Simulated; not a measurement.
# Lu on the Al site in AlP: how the atoms around it move

Lu on the Al site in AlP, a crystal with space group F4̄3m: neutral, in a supercell of 54 atoms. The atoms were relaxed with r²SCAN.

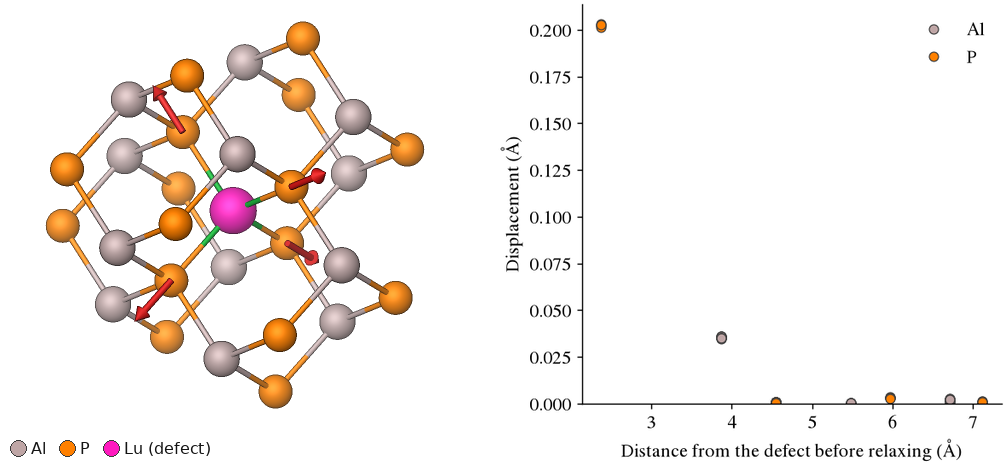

Left: the surroundings of the defect before relaxing, with arrows 7 times as long as the displacements. Right: how far each other atom moves.

The nearest neighbours of the Lu atom are four P. Their distance from it grows from 2.37 to 2.57 Å on average. The largest displacement of another atom is 0.20 Å; beyond 5.8 Å, half the shortest distance between a defect and its periodic image, no atom moves by more than 0.01 Å.

Cost of the run (relaxation of atoms, r2SCAN, LuAl26P27, 54 atoms, k-mesh 2×2×2, cutoff 500 eV): 4.5 min of wall time on 4 threads of Arm Neoverse V1, shared host.
